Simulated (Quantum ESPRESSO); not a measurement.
# Electron bands of AgCl

AgCl, trigonal, space group R3̄m (No. 166), a = 4.692 Å and c = 5.444 Å. The bands below were taken from an LDA calculation by Quantum ESPRESSO (a plane-wave cutoff of 544 eV and 8 × 8 × 8 k-points). Dots are the computed points. Zero is the top of the valence band.

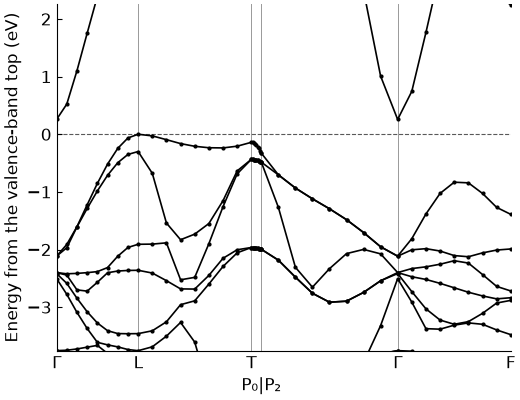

## Read from the plot

1. Where on the path is the highest filled state?
2. Where is the bottom of the conduction band?
3. Is the gap on this path direct, and how large is it?

## Answers

1. At L.
2. At Γ.
3. Indirect, 0.26 eV; the smallest vertical gap is 2.37 eV.

Gaps from LDA tend to fall short of measured ones, often by a third or more. Spin–orbit coupling isn't included. AgCl normally takes another structure (Fm3̄m).

Wall times in the study that this comes from, which may hold more runs than are used here (Quantum ESPRESSO's pw.x, LDA, AgCl, 2 atoms, cutoff 40 Ry), all on 4 MPI ranks of AMD EPYC 9R14 (Zen 4), shared host:

| run | k-mesh | wall time |
| --- | --- | --- |
| SCF | 8×8×8 | 4.1 s |
| bands at fixed density | – | 2.3 s |

Each time is that of one step. Some steps read the files of earlier runs, which need not all be listed here.

[This study's Quantum ESPRESSO runs used version 7.5.]
